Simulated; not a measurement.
# GdSn₃: electron bands by spin

GdSn₃ in the cubic space group Pm3̄m, a = 4.670 Å. Calculated with the LDA+U functional (a plane-wave cutoff of 420 eV and 8 × 8 × 8 k-points). The cell of 4 atoms carries a moment of 7.15 μB. Zero is the Fermi level, the same for both spins.

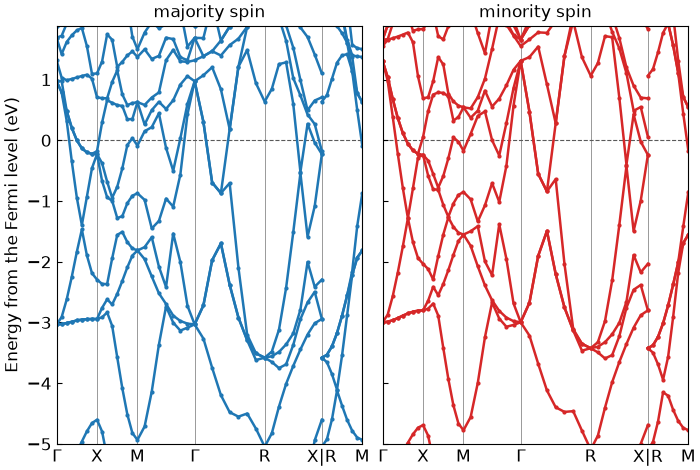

Three majority bands cross the Fermi level. Three minority bands cross the Fermi level. The bands are those of this one magnetic state; whether another order of the moments lies lower isn't tested here. Spin–orbit coupling is left out; with Sn in the crystal it would split and shift some of these bands, gaps included.

Run time: 16 s on 4 threads of Arm Neoverse V2, shared host (SCF, states at listed k-points, bands and DOS, LDA+U, spin-polarised, GdSn3, 4 atoms, k-mesh 8×8×8, cutoff 420 eV, dense mesh 10×10×10).
